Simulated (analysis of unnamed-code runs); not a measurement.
# Charge states of V_O in Li₂O

An O vacancy (V_O) in Li₂O (Fm3̄m), in a supercell of 81 atoms. The energies are PBEsol results of Quantum ESPRESSO. Zero on the horizontal axis is the valence edge.

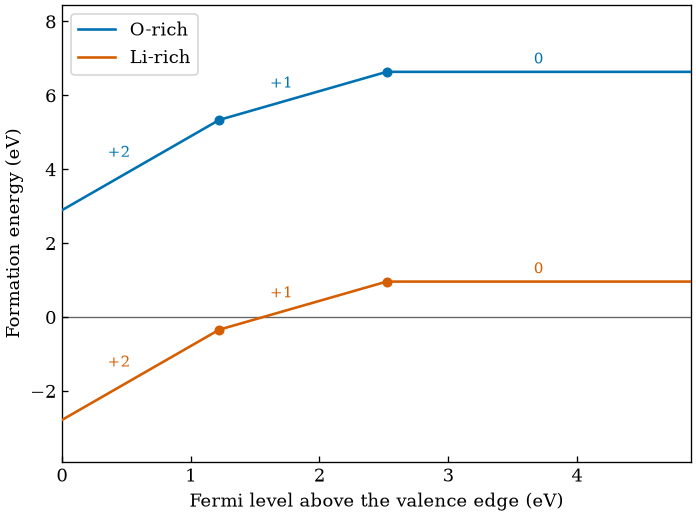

As the Fermi level rises through the gap, the lowest state goes +2 → +1 → 0. The transition levels are ε(+2/+1) = 1.22 eV and ε(+1/0) = 2.52 eV above the valence edge. Going from O-rich to Li-rich conditions lowers all formation energies by 5.68 eV and leaves the transition levels where they are. Under Li-rich conditions the energy falls below zero for some positions of the Fermi level, where the crystal would take up the defect by itself. Compounds other than the host aren't considered in these limits. Charge states from +2 to 0 were run. The corrections for finite cell size reach 0.88 eV. The gap of 4.89 eV is that of PBEsol, which is as a rule too small; with a hybrid functional levels can move by an eV or more too.

Values given without a source come from calculations.

Wall times in the study that this comes from, which may hold more runs than are used here (Quantum ESPRESSO's pw.x and pp.x, relaxation of atoms and post-processing, Li27O13, 80 atoms, cutoff 367.4 eV), all on 4 MPI ranks of Arm Neoverse V2, shared host:

| level | charge | wall time |
| --- | --- | --- |
| PBEsol | +2 | 6.4 min |
| PBEsol | 0 | 5.5 min |
| PBEsol, spin-polarised | +1 | 9.2 min |
